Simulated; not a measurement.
# H_i (12-fold void) (0) in a 90-atom cell of MgAl2C2 (P-3m1), part 2 of 2

Aim: the structure, spin and electronic states of H_i (12-fold void) in MgAl2C2 (P-3m1) with charge 0. The model is a cell of 90 host atoms with 1 H put in.

Plane-wave PAW DFT, LDA; relaxation and single points of a defect supercell.

So far: Starting point; Geometry, LDA.

## (3) Single point on the relaxed structure

Level of this step: plane-wave PAW DFT, LDA; single point of a neutral defect supercell on the structure relaxed with LDA.

Defect states can disperse in a cell of this size, so the energy is taken again at a 2×2×2 shifted mesh, on the relaxed structure. This run also reports how far each state near the gap is spread, and the spin density at the nuclei.

The sampling is now a 2×2×2 shifted mesh.

File q0_M1.point/input.yaml:

```yaml
crystal:
  checkpoint: "../q0_M1.relax.run"
  host: checkpoint
basis:
  ecutwfc: 420
  xc_grid: 2
hamiltonian:
  xc: lda
kpoints:
  mp_grid: { grid: [2, 2, 2], shift: [0.5, 0.5, 0.5] }
magnetization:
  spin_polarized: true
  initial_magnetization: 1
  spin_locking: { lock_magnetization: hard }
scf:
  occupations: { method: fermi_dirac, width: 0.01 }
  max_iter: 60
output:
  forces: true
  eigenvalues: true
  charged_corrections:
    epsilon: [7.46, 7.46, 8.63]
    static_epsilon: [15.88, 15.88, 30.78]
    defect_position: [0.666667, 0.666667, 0.25]
  eigenstates: { localisation: true }
  populations: true
  efg: {}
checkpoint:
  write: "../q0_M1.point.run"
  compress: false
  write_wavefunctions: false
  write_every: 100000
```

Run with:

```console
> dft run input.yaml --threads 4 --pin off --max-ram 6594MiB --backend cpu --events-out ev --progress --plain --runs-dir out
```

Numbers of over 12 decimals in the logs are rounded to 6 here.

Output:

```text
[...]
crystal.checkpoint: the structure is that of <dir>, a `relax` run, at its step 5: its result, under lda at a charge of 0 e; 91 atoms read, 1 with a starting moment; this run starts in the magnetic order that was found there; [...]
[...]
Crystal: 91 atoms, lattice volume = 996.290 Å³
Basis set: ecut = 420 eV, 19551 PW (Γ), exchange–correlation on 144×144×160 points (8 copies of the dense FFT grid, shifted against one another)
Bands: 308, of which v1, the nominal top of the filled ones, is band 217 counted from 1 (216 counted from 0)
Symmetry: 1 space group operations
[...]
k-points: 4 of 8 (time reversal used)
[...]
Starting moments: Σ|m| = 1 μB on 1 of 91 sites
[...]
SCF iter   1: F=—  HF=-61510.974250 eV  |F-HF|=—  |Δ(HF+E_count)|=         —  Δρ=5.28e-2 (↑5.28e-2 ↓5.21e-2)  dr2=1.55e2  dr2_m=4.29e-2  M=1.000 μB ∫|m|=1.009 μB  β_m=0.30  ethr=3.10e-3  ⟨swp⟩=5.9  Hψ=9880  notcnv=0  defer=339
[...]
SCF iter  10: F=-61463.941190 eV  HF=-61463.941190 eV  |F-HF|=9.06e-9  |Δ(HF+E_count)|=   2.25e-8  Δρ=5.09e-7 (↑4.77e-7 ↓5.09e-7)  dr2=1.24e-8  dr2_m=2.97e-11  M=1.000 μB ∫|m|=1.031 μB  ethr=2.31e-11  ⟨swp⟩=15.5  Hψ=14874  notcnv=0
SCF 1 converged in 10 iterations: F = -61463.941190 eV  dr2 = 1.24e-8
[...]
SCF converged after 10 iterations
Stability checked in part: among states of this total moment the steps that led to this state did not find it unstable. No probe was made; neither looks for a lower state of another moment (fixed_total_moment; see scf.lower_state_search)
Magnetization: 1.0000 μB (217.0000 up, 216.0000 down)
Absolute magnetization: 1.0320 μB (∫|ρ↑−ρ↓|, with the PAW one-centre terms)
[...]
Per-site moments (μB) at R_I (Å): [(0.00108948, 1.011285), (0.000373899, 0.817651), (0.00037283, 0.817740), [... 88 left out ...]
Free energy (F): -61463.941190 eV
[...]
Internal energy: -61463.941190 eV  (E = F + TS)
E sigma→0 (E₀):  -61463.941190 eV
Fermi energy:    8.796407 (↑ 9.707100, ↓ 8.752237) eV
[...]
--- Forces (eV/Å), atoms counted from 1 ---
  atom   1  Mg     0.00678697     0.00916978    -0.02475956
  atom   2  Al     0.00972767    -0.00685234    -0.00246607
  [... 39 atoms left out ...]
  atom  42  Al    -0.00690378     0.00121438    -0.00912908
  atom  43  Al    -0.00457412    -0.00502516     0.01121684
  atom  44  C     -0.04139285    -0.02266258    -0.24564366
  atom  45  C      0.00473641    -0.04775871     0.23967817
  [... 6 atoms left out ...]
  atom  52  Al    -0.00271475     0.00348391    -0.01750175
  [... 2 atoms left out ...]
  atom  55  C     -0.03217117     0.01860376     0.24577998
  [... 17 atoms left out ...]
  atom  73  Al    -0.00406021     0.00006239     0.01530973
  [... 8 atoms left out ...]
  atom  82  Al     0.00363026     0.00949395    -0.00504848
  atom  83  Al    -0.00364317     0.00599190     0.00753545
  [... 7 atoms left out ...]
  atom  91  H     -0.00672119    -0.01202622     0.00110672
  max |Σ_I F_I| component: 2.95e-6 eV/Å
--- PAW observables at the nuclei: V_zz in 10²¹ V/m², potentials from the cell's mean, atoms counted from 1 ---
  [... 82 lines on atoms farther from the defect left out ...]
  atom  42  Al V_zz =    +2.640924   η = 0.0718   by run symmetry: allowed
            electrostatic potential = -1231.808277 V   contact ρ = 9982.549235 e/Å³   contact ρ_s (e/Å³): all electrons +0.210614, valence +0.209534
  atom  43  Al V_zz =    +2.625587   η = 0.0801   by run symmetry: allowed
[...]
atom  44  C  V_zz =    +0.850885   η = 0.1042   by run symmetry: allowed
[...]
atom  45  C  V_zz =    +0.852876   η = 0.0998   by run symmetry: allowed
[...]
atom  52  Al V_zz =    +2.649657   η = 0.1116   by run symmetry: allowed
[...]
atom  55  C  V_zz =    +0.855290   η = 0.1785   by run symmetry: allowed
[...]
atom  73  Al V_zz =    +2.681779   η = 0.1060   by run symmetry: allowed
[...]
atom  82  Al V_zz =    +2.654542   η = 0.0719   by run symmetry: allowed
[...]
atom  83  Al V_zz =    +2.651879   η = 0.0830   by run symmetry: allowed
[...]
atom  91  H  V_zz =    -0.217850   η = 0.0034   by run symmetry: allowed
[...]
--- Band table (eV; the first three rows and the last of 8) ---
[...]
[... further k-points left out ...]
--- Löwdin populations: 91 sites ---
  site symbol       q [e]    m [muB]
     0     Mg      8.3849     0.0002
     1     Al      2.3787     0.0017
  [... 39 atoms left out ...]
    41     Al      2.3931     0.0029
    42     Al      2.3931     0.0029
    43      C      5.3034     0.0545
    44      C      5.3035     0.0544
  [... 6 atoms left out ...]
    51     Al      2.3930     0.0029
  [... 2 atoms left out ...]
    54      C      5.3026     0.0587
  [... 17 atoms left out ...]
    72     Al      2.3933     0.0029
  [... 8 atoms left out ...]
    81     Al      2.3937     0.0029
    82     Al      2.3934     0.0029
  [... 7 atoms left out ...]
    90      H      1.0082     0.3727
  spilling = 0.009384 (of n_electrons = 433.000000)
```

The job ended after 3.5 min (4 threads of Arm Neoverse V2, shared host; peak memory 5.7 GiB; 13 min of CPU time).

Under LDA at a 2×2×2 shifted mesh the largest force component on this structure is 0.25 eV/Å, so it isn't at rest in these settings.

From eigenstates.tsv, first k-point; energies on the run's zero. The participation number counts the atoms that a state is spread over, of 91; bands count from 0.

```
spin  band  energy (eV)  occupation  participation  largest share on  share
down   210        7.981        1.00           58.5               C19   0.02
down   211        8.086        1.00           57.2                C4   0.02
down   212        8.268        1.00           55.6               C19   0.02
down   213        8.475        1.00           55.7               C89   0.03
down   214        8.543        1.00           48.6               C25   0.03
down   215        8.556        1.00           49.1                C9   0.03
down   216        9.122        0.00           10.6               H91   0.28
down   217       10.913        0.00           85.6              Al88   0.02
down   218       11.070        0.00           66.1              Al78   0.02
down   219       11.199        0.00           83.9              Al82   0.02
down   220       11.364        0.00           75.0              Al22   0.02
  up   211        8.069        1.00           54.6                C4   0.03
  up   212        8.255        1.00           53.5               C19   0.03
  up   213        8.458        1.00           54.2               C89   0.03
  up   214        8.520        1.00           45.2               C25   0.04
  up   215        8.545        1.00           44.0               C39   0.04
  up   216        8.647        1.00           14.0               H91   0.23
  up   217       10.903        0.00           85.7              Al88   0.02
  up   218       11.063        0.00           67.8              Al78   0.02
  up   219       11.190        0.00           83.9              Al82   0.02
  up   220       11.348        0.00           74.3              Al22   0.02
  up   221       11.562        0.00           83.3               Al8   0.02
```

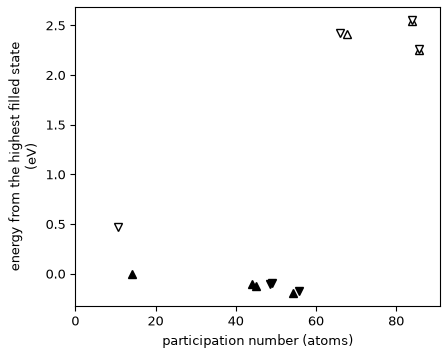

States next to the filling edge at the first k-point: energy against spread. Filled marks are occupied, open marks empty; triangles up and down are the spins.

Under LDA at the first k-point of a 2×2×2 shifted mesh, the highest filled state is spin up, spread over 14 of 91 atoms, and the lowest empty one, 0.47 eV above it, is spin down, spread over 11 of 91 atoms.

Löwdin populations of the atoms near the centre, and their excess over far atoms of the same element, which can also hold differences between inequivalent host sites (the log counts sites from 0):

```
atom  distance from the centre (Å)  electrons  excess
 H91                          0.02      1.008       -
Al43                          2.10      2.393   0.015
Al42                          2.10      2.393   0.015
Al52                          2.10      2.393   0.015
Al73                          2.11      2.393   0.016
Al83                          2.11      2.393   0.016
Al82                          2.11      2.394   0.016
 C44                          2.35      5.303  -0.013
```

The largest moments in the atoms' spheres: H91 0.31, C74 0.04, C55 0.04, C84 0.04, C85 0.04, C44 0.03 μB.

Isotropic hyperfine couplings from the contact spin densities (Fermi contact term with core polarisation, no dipolar part), the largest:

```
atom  isotope  distance from the centre (Å)  contact spin density (e/Å³)  A (MHz)
 H91       1H                          0.02                         1.06    700.9
Al83     27Al                          2.11                        0.213     36.7
Al82     27Al                          2.11                        0.212     36.7
Al42     27Al                          2.10                        0.211     36.4
Al43     27Al                          2.10                        0.210     36.3
Al52     27Al                          2.10                        0.202     34.9
Al73     27Al                          2.11                        0.201     34.6
Al62     27Al                          3.97                       0.0880     15.2
Al23     27Al                          3.97                       0.0878     15.2
Al12     27Al                          3.96                       0.0853     14.7
```

From the caveats of place-levels on the LDA run of this state at a 2×2×2 shifted mesh, each cut to its opening words:

- charge 0 (1 μB): it set out from the moments of a save, which an earlier run chose

## (4) Results

```
charge                                                                 : 0
total moment                                                           : 1.00 μB, locked in the input
energy gained in the first finished relaxation of this state as set up : 1.61 eV, from the start as set up
largest displacement from the places given at the start                : 0.02 Å
neighbours of H91                                                      : Al 2.10, Al 2.10, Al 2.10, Al 2.10, Al 2.11, Al 2.11 Å
highest filled state at the first k-point                              : spin up, spread over 14 of 91 atoms
lowest empty state at the first k-point                                : 0.47 eV above it, spin down, spread over 11 of 91 atoms
largest moment in an atom's sphere                                     : 0.31 μB on H91
```

**Reading.** At charge 0 the cell relaxes by 1.61 eV from its start (a figure that depends in part on that start) in its first finished relaxation; after the last one (LDA) atoms stand up to 0.02 Å from the places given at the start; at the first k-point the highest filled state is spread over 14 of 91 atoms and the lowest empty one lies 0.47 eV above it. place-levels (LDA) holds charge 0 at 1 μB, and puts (+1/0) at 2.33 eV (no change of the lowest state) and (0/−1) at 0.25 eV (no change of the lowest state) above the valence top, with a gap of 1.75 eV. The energy fell by 1.610 eV from the randomly displaced start; against the sites as typed, Mg86 ends farthest off, by 0.02 Å, once the mean shift is taken out. What this leaves open: LDA makes the gap too small and tends to spread out bound carriers; force components of up to 0.25 eV/Å remain in a run at the final settings.

[Logs are printed without paths, hosts, clocks, repeated set-up lines and the standing remarks that a program may print on its own settings, such as how far it seeks lower states.]

[Hosts, paths, dates, database ids (printed as entryN), source tags and the programs' standing remarks are cut or masked in the printed files.]

[A defect's name tells the site on which it was built; relaxed atoms can leave that site.]

[For some hosts the program warned that the k-mesh of the response run may be too coarse for force constants and the static dielectric constant; such warnings are not shown here.]
